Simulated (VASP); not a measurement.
## Co on the Fe site in Fe

How easily does Co on the Fe site form in Fe? The host is relaxed first, then a supercell is run with and without the defect. The start is a cell from a database of measured crystal structures.

Program: VASP 6.6.1. Level of theory: SCAN, spin-polarised from a ferromagnetic start (one magnetic atom a cell); plane waves and PAW (Fe), in the first sound run; inputs show where later runs differ. Results are calculated unless marked as measured.

The database entry behind the starting cell differs from later determinations by our own check (an axis about 0.7 % long against later determinations), so it need not match the best structure at ambient conditions.

## (1) The host crystal

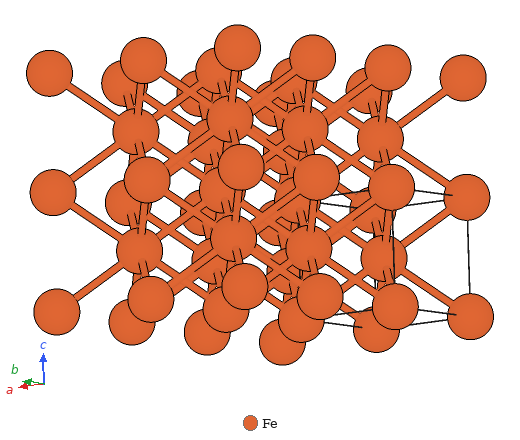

Start, viewed from a free direction; iron orange. 2×3×2 cells are drawn. This picture shows the conventional cell, with its axes. Some periodic images of atoms are drawn too.

## (2) Relaxing the host crystal

First cell and atoms are relaxed at a raised cutoff, so that later runs start from this functional's own cell.

File INCAR:

```
SYSTEM = Fe
PREC = Accurate
ENCUT = 350
EDIFF = 1E-06
NELM = 120
ISMEAR = 1
SIGMA = 0.15
LREAL = .FALSE.
ALGO = Normal
METAGGA = SCAN
LASPH = .TRUE.
NBANDS = 10
ISPIN = 2
MAGMOM = 3
LMAXMIX = 4
LORBIT = 11
LWAVE = .FALSE.
LCHARG = .FALSE.
KPAR = 4
IBRION = 2
NSW = 40
ISIF = 3
EDIFFG = -0.02
POTIM = 0.4
```

File POSCAR:

```
Fe
1.0
   -1.4430000000      1.4430000000      1.4430000000
    1.4430000000     -1.4430000000      1.4430000000
    1.4430000000      1.4430000000     -1.4430000000
Fe
1
Direct
    0.0000000000      0.0000000000      0.0000000000
```

File KPOINTS:

```
Automatic mesh
0
Gamma
16 16 16
0 0 0
```

PAW data sets: Fe (PBE family, release 64).

Started as:

```console
$ mpirun -np 4 vasp_std
```

The program printed:

```text
[banner, memory and clock lines left out]
running    4 mpi-ranks, on    1 nodes
 distrk:  each k-point on    1 cores,    4 groups
 distr:  one band on    1 cores,    1 groups

 POSCAR found type information on POSCAR Fe
 POSCAR found :  1 types and       1 ions
|                                                                             |
|               ----> ADVICE to this user running VASP <----                  |
|                                                                             |
|     You enforced a specific xc type in the INCAR file but a different       |
|     [... a line on the potential file left out ...]
|     I HOPE YOU KNOW WHAT YOU ARE DOING!                                     |
|                                                                             |

 LDA part: xc-table for (None), standard interpolation
 POSCAR, INCAR and KPOINTS ok, starting setup
 FFT: planning ... GRIDC
 FFT: planning ... GRID_SOFT
 FFT: planning ... GRID
 WAVECAR not read
 entering main loop
       N       E                     dE             d eps       ncg     rms          rms(c)
DAV:   1     0.385796159035E+01    0.38580E+01   -0.33032E+03  6258   0.733E+02
DAV:   2    -0.192089878276E+02   -0.23067E+02   -0.20844E+02  5860   0.117E+02
DAV:   3    -0.195737523816E+02   -0.36476E+00   -0.36304E+00  6548   0.193E+01
DAV:   4    -0.195755195887E+02   -0.17672E-02   -0.17670E-02  6312   0.123E+00
DAV:   5    -0.195755365696E+02   -0.16981E-04   -0.16980E-04  6346   0.120E-01    0.121E+01
DAV:   6    -0.182971346465E+02    0.12784E+01   -0.19162E+01  6368   0.671E+01    0.758E+00
DAV:   7    -0.180824102778E+02    0.21472E+00   -0.19037E+00  6528   0.191E+01    0.469E+00
DAV:   8    -0.180828588646E+02   -0.44859E-03   -0.33390E-02  6892   0.159E+00    0.182E+00
DAV:   9    -0.180762042985E+02    0.66546E-02   -0.16585E-02  7238   0.122E+00    0.514E-01
DAV:  10    -0.180780598139E+02   -0.18555E-02   -0.79054E-03  6594   0.847E-01    0.154E-01
DAV:  11    -0.180781581814E+02   -0.98368E-04   -0.40162E-04  6004   0.223E-01    0.538E-02
DAV:  12    -0.180781520725E+02    0.61089E-05   -0.15352E-05  6368   0.348E-02    0.311E-02
DAV:  13    -0.180781538676E+02   -0.17951E-05   -0.51961E-06  6064   0.350E-02    0.216E-02
DAV:  14    -0.180781577672E+02   -0.38996E-05   -0.85883E-06  5868   0.277E-02    0.252E-03
DAV:  15    -0.180781540514E+02    0.37159E-05   -0.30619E-07  3260   0.692E-03    0.321E-03
DAV:  16    -0.180781562702E+02   -0.22188E-05   -0.11725E-07  2942   0.439E-03    0.125E-03
DAV:  17    -0.180781560386E+02    0.23158E-06   -0.25380E-08  2930   0.168E-03
   1 F= -.18078156E+02 E0= -.18077942E+02  d E =-.180782E+02  mag=     2.6179
 curvature:   0.00 expect dE= 0.000E+00 dE for cont linesearch  0.000E+00
 trial: gam= 0.00000 g(F)=  0.115E-62 g(S)=  0.400E-01 ort = 0.000E+00 (trialstep = 0.100E+01)
 search vector abs. value=  0.400E-01
 bond charge predicted
       N       E                     dE             d eps       ncg     rms          rms(c)
DAV:   1    -0.184236994884E+02   -0.34554E+00   -0.70940E+00  6378   0.429E+01    0.607E+00
DAV:   2    -0.181104843711E+02    0.31322E+00   -0.28489E+00  6382   0.247E+01    0.535E+00
DAV:   3    -0.180965206754E+02    0.13964E-01   -0.14762E-01  6344   0.540E+00    0.186E+00
DAV:   4    -0.180898303959E+02    0.66903E-02   -0.10535E-02  6322   0.144E+00    0.483E-01
DAV:   5    -0.180891465945E+02    0.68380E-03   -0.20944E-02  7226   0.142E+00    0.391E-01
DAV:   6    -0.180898655764E+02   -0.71898E-03   -0.37933E-03  6292   0.724E-01    0.346E-01
DAV:   7    -0.180896394669E+02    0.22611E-03   -0.85931E-04  7160   0.275E-01    0.200E-01
DAV:   8    -0.180896854880E+02   -0.46021E-04   -0.88708E-04  6514   0.258E-01    0.539E-02
DAV:   9    -0.180896420669E+02    0.43421E-04   -0.28486E-04  6232   0.190E-01    0.120E-02
DAV:  10    -0.180897230827E+02   -0.81016E-04   -0.96770E-06  5904   0.438E-02    0.124E-02
DAV:  11    -0.180896827442E+02    0.40339E-04   -0.30716E-06  5860   0.190E-02    0.349E-03
DAV:  12    -0.180896824520E+02    0.29224E-06   -0.58666E-07  2924   0.102E-02
   2 F= -.18089682E+02 E0= -.18089600E+02  d E =-.115264E-01  mag=     2.5728
[...]
3 F= -.18092998E+02 E0= -.18092995E+02  d E =-.148419E-01  mag=     2.5846
 curvature:  -0.31 expect dE=-0.680E-04 dE for cont linesearch -0.680E-04
 ZBRENT: interpolating
 opt :   0.6485  next Energy=   -18.093069 (dE=-0.149E-01)
 bond charge predicted
       N       E                     dE             d eps       ncg     rms          rms(c)
DAV:   1    -0.180937832417E+02   -0.78491E-03   -0.16462E-02  6322   0.213E+00    0.259E-01
DAV:   2    -0.180929151238E+02    0.86812E-03   -0.75813E-03  6382   0.123E+00    0.268E-01
DAV:   3    -0.180929236895E+02   -0.85657E-05   -0.84472E-04  6402   0.409E-01    0.105E-01
DAV:   4    -0.180929389698E+02   -0.15280E-04   -0.17377E-05  6470   0.427E-02    0.316E-02
DAV:   5    -0.180929654712E+02   -0.26501E-04   -0.66365E-05  7360   0.708E-02    0.733E-03
DAV:   6    -0.180929644720E+02    0.99913E-06   -0.12637E-06  5754   0.144E-02
   4 F= -.18092964E+02 E0= -.18092977E+02  d E =-.148084E-01  mag=     2.5855
 curvature:  -0.32 expect dE=-0.790E-06 dE for cont linesearch -0.790E-06
 trial: gam=-0.00774 g(F)=  0.328E-63 g(S)=  0.243E-05 ort = 0.312E-03 (trialstep = 0.930E+00)
 search vector abs. value=  0.248E-09
 reached required accuracy - stopping structural energy minimisation
```

Wall time 41 s (4 MPI ranks of Intel Xeon 6975P-C (Granite Rapids), shared host); peak memory 0.54 GiB.

The logs omit lines about the potential files and the build; timing stands in the text.

From OUTCAR (step 2):

```text
ion  position               nearest neighbor table
   1  0.000  0.000  0.000-

  LATTYP: Found a body centered cubic cell.
 ALAT       =     2.8860000000

 Subroutine GETGRP returns: Found 48 space group operations
 (whereof 48 operations were pure point group operations)

The static configuration has the point symmetry O_h .

 Found    145 irreducible k-points:

   k-points           NKPTS =    145   k-points in BZ     NKDIM =    145   number of bands    NBANDS=     10

   dimension x,y,z NGX =    16 NGY =   16 NGZ =   16
   dimension x,y,z NGXF=    32 NGYF=   32 NGZF=   32

   ENCUT  =  350.0 eV  25.72 Ry    5.07 a.u.   3.81  3.81  3.81*2*pi/ulx,y,z

   NELECT =       8.0000    total number of electrons

 k-points in reciprocal lattice and weights: Automatic mesh
   0.00000000  0.00000000  0.00000000       0.000
   0.06250000  0.00000000  0.00000000       0.003
   0.12500000  0.00000000  0.00000000       0.003
   0.18750000  0.00000000  0.00000000       0.003
   0.25000000  0.00000000  0.00000000       0.003
   0.31250000  0.00000000  0.00000000       0.003
   0.37500000  0.00000000  0.00000000       0.003
   0.43750000  0.00000000  0.00000000       0.003
   0.50000000  0.00000000  0.00000000       0.001
[...]
0.50000000  0.50000000  0.43750000       0.003
   0.50000000  0.50000000  0.50000000       0.000

 average (electrostatic) potential at core
       1 -48.3993

 E-fermi :   5.5503

 spin component 1
 k-point     1 :       0.0000    0.0000    0.0000
  band No.  band energies     occupation
    ...
      2       2.7751      1.00000
      3       2.7752      1.00000
      4       2.7758      1.00000
      5       3.9565      1.00000
      6       3.9570      1.00000
      7      31.3544      0.00000
      8      31.3544      0.00000
      9      31.3546      0.00000
     10      36.5135      0.00000

 k-point     2 :       0.0625    0.0000    0.0000
  band No.  band energies     occupation
    ...
      2       2.7320      1.00000
      3       2.7727      1.00000
      4       2.8615      1.00000
      5       3.9144      1.00000
      6       3.9599      1.00000
      7      30.1916      0.00000
      8      31.0910      0.00000
      9      31.2018      0.00000
     10      35.8644      0.00000

 k-point     3 :       0.1250    0.0000    0.0000
  band No.  band energies     occupation
    ...
      2       2.6104      1.00000
      3       2.7499      1.00000
      4       3.1108      1.00000
      5       3.8238      1.00000
      6       3.9708      1.00000
      7      27.6746      0.00000
      8      30.1870      0.00000
      9      30.8417      0.00000
     10      34.2942      0.00000

 k-point     4 :       0.1875    0.0000    0.0000
  band No.  band energies     occupation
    ...
      2       2.4318      1.00000
      3       2.6899      1.00000
      4       3.4985      1.00000
      5       3.7698      1.00000
      6       3.9914      1.00000
      7      24.7007      0.00000
      8      28.8327      0.00000
      9      30.4335      0.00000
     10      32.2086      0.00000

 k-point     5 :       0.2500    0.0000    0.0000
  band No.  band energies     occupation
    ...
      2       2.2267      1.00000
      3       2.6846      1.00000
      4       3.8033      1.00000
      5       3.9807      1.00000
      6       4.0220      1.00000
      7      21.6309      0.00000
      8      27.4322      0.00000
      9      30.0726      0.00000
     10      30.3210      0.00000

 k-point     6 :       0.3125    0.0000    0.0000
  band No.  band energies     occupation
    ...
      2       2.0264      1.00000
      3       3.0289      1.00000
      4       3.9082      1.00000
      5       4.0593      1.00000
      6       4.4942      1.00000
      7      18.6543      0.00000
      8      26.2113      0.00000
      9      28.7034      0.00000
     10      29.7874      0.00000

  Total       -0.0045859     -0.0045859     -0.0045859      0.0000000      0.0000000     -0.0000000
  in kB       -0.6391187     -0.6391187     -0.6391187      0.0000000      0.0000000     -0.0000000
  external PRESSURE =      -0.6391187 kB  Pullay stress =       0.0000000 kB

  energy-cutoff  :      350.00
  volume of cell :       11.50
      direct lattice vectors                 reciprocal lattice vectors
    -1.421778675  1.421778675  1.421778675     0.000000000  0.351672176  0.351672176
     1.421778675 -1.421778675  1.421778675     0.351672176  0.000000000  0.351672176
     1.421778675  1.421778675 -1.421778675     0.351672176  0.351672176  0.000000000

 POSITION                                       TOTAL-FORCE (eV/Angst)
 -----------------------------------------------------------------------------------
     -0.00000      0.00000      0.00000        -0.000000      0.000000     -0.000000
 -----------------------------------------------------------------------------------
    total drift:                               -0.000000      0.000000      0.000000

  FREE ENERGIE OF THE ION-ELECTRON SYSTEM (eV)
  ---------------------------------------------------
  free  energy   TOTEN  =       -18.0929644720 eV

  energy  without entropy=      -18.0930016822  energy(sigma->0) =      -18.09297688

 reached required accuracy - stopping structural energy minimisation

 total charge
# of ion       s       p       d       tot
------------------------------------------
    1        0.495   0.555   6.222   7.272

 magnetization (x)
# of ion       s       p       d       tot
------------------------------------------
    1       -0.019  -0.086   2.706   2.600

[... 6 further parts left out ...]
```

CONTCAR:

```
Fe
   1.00000000000000
    -1.4217786754097064    1.4217786754097064    1.4217786754097064
     1.4217786754097064   -1.4217786754097064    1.4217786754097064
     1.4217786754097064    1.4217786754097064   -1.4217786754097064
  Fe
     1
Direct
     0.0000000000000000    0.0000000000000000    0.0000000000000000
```

The cell holds one magnetic atom, so no antiferromagnetic order fits into it. SCAN-type functionals tend to overstate the moments of itinerant magnets. The PAW data sets were made with PBE, which is usual practice but a small mismatch for other functionals. The run keeps the 48 symmetry operations of its start, so it cannot find a distortion of lower symmetry.

Step by step:

```
step  energy less that of the first step (eV)  largest force (eV/Å)  pressure (GPa)  volume (Å³)
   1                                   0.0000                0.0000           -7.83        12.02
   2                                  -0.0115                0.0000            4.73        11.22
   3                                  -0.0148                0.0000            0.61        11.46
   4                                  -0.0148                0.0000           -0.06        11.50
```

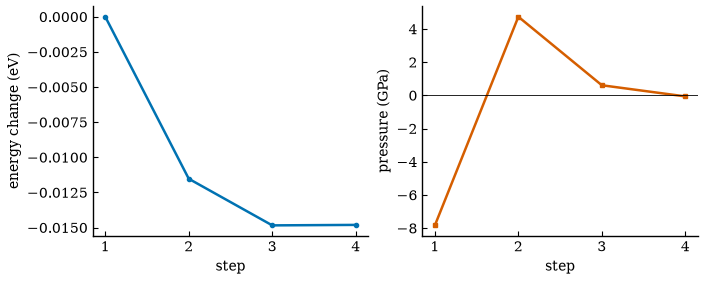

Energy and pressure along the relaxation.

```
conventional cell, symmetrised  before  after  change
                         a (Å)   2.886  2.844  -1.5 %
                         b (Å)   2.886  2.844  -1.5 %
                         c (Å)   2.886  2.844  -1.5 %
              volume (Å³/atom)   12.02  11.50  -4.3 %
```

The relaxed structure:

```xyz
1
Lattice="-1.4218 1.4218 1.4218 1.4218 -1.4218 1.4218 1.4218 1.4218 -1.4218" Properties=species:S:1:pos:R:3 pbc="T T T"
Fe    0.0000    0.0000    0.0000
```

This step gave:

| Quantity | Value |
| --- | --- |
| electronic cycles | 45 |
| electrons | 8 |
| free energy (TOTEN) | -18.09 eV |
| Fermi energy | 5.550 eV |
| moment of the cell, from the last line of the log | 2.59 μB |
| metallic | yes |

Spin moment in the PAW sphere by atom:

```
atom  spin moment in the PAW sphere (μB)
 Fe1                                2.60
```

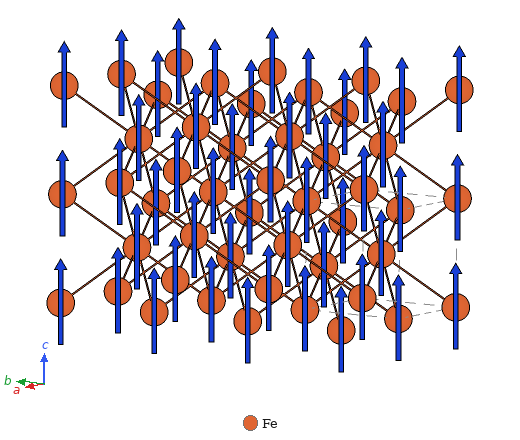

Spin moment in the PAW sphere as arrows, the longest 2.6 μB. Up and down stand for the sign. Arrows give size and sign along the axis of quantisation, drawn up and down the page. 2×3×2 conventional cells are drawn. Some periodic images of atoms are drawn too.

The run ended after 4 ionic steps, 0.015 eV below its first step, once forces and stress met EDIFFG = -0.02.

(Part 1 of 4 ends here.)

[Lines on the potential files, build, host, timing and source positions are cut from VASP's logs without a mark.]

[Logs are printed without paths, hosts, clocks, repeated set-up lines and the standing remarks that a program may print on its own settings, such as how far it seeks lower states.]

[Hosts, paths, dates, database ids (printed as entryN), source tags and the programs' standing remarks are cut or masked in the printed files.]

[Runs that stopped without an error message from VASP are left out.]

[In band tables of VASP the shares of atoms and orbitals are scaled to a sum of 1 inside the atoms' spheres.]
